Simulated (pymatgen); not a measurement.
# What a change of the lattice constants does to the lines of Ca₂Pb

Ca₂Pb, cubic, space group Fm3̄m (No. 225), a = 7.603 Å (computed by DFT). Kinematic patterns for Fe Kα radiation (1.9373 Å), computed for this cell and for copies with all axes scaled by +0.5 % and +1.0 %.

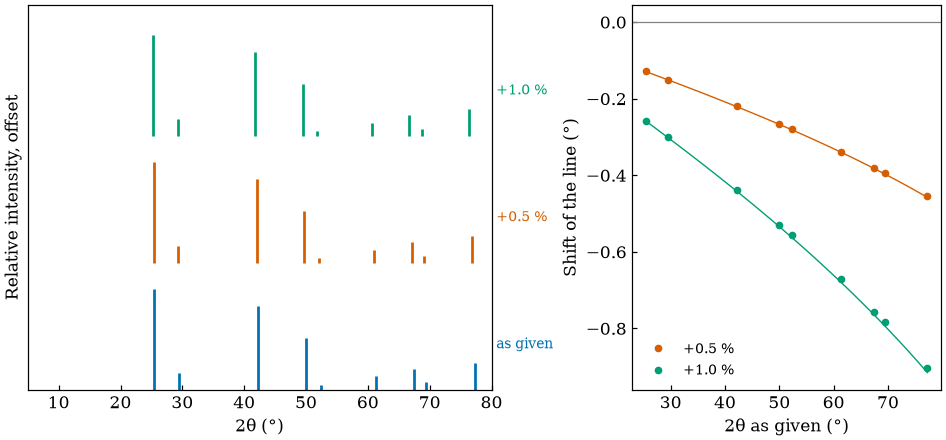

When every axis grows by 1.0 %, (111) at 25.50° moves by −0.26° and (422) at 77.24° by −0.90°. Differentiating Bragg's law gives Δ(2θ) = −2 tan θ · Δd/d (the curves on the right), so the same strain shifts lines at high angles most. That's why lattice constants are best taken from them. The structure is taken as given: this run doesn't tell whether it is the form that the compound takes at room conditions.

Measured cost of the runs behind these results (pymatgen, X-ray powder pattern, Ca2Pb): 3 runs, 1.3 s each, on 1 thread of Arm Neoverse V2, shared host.
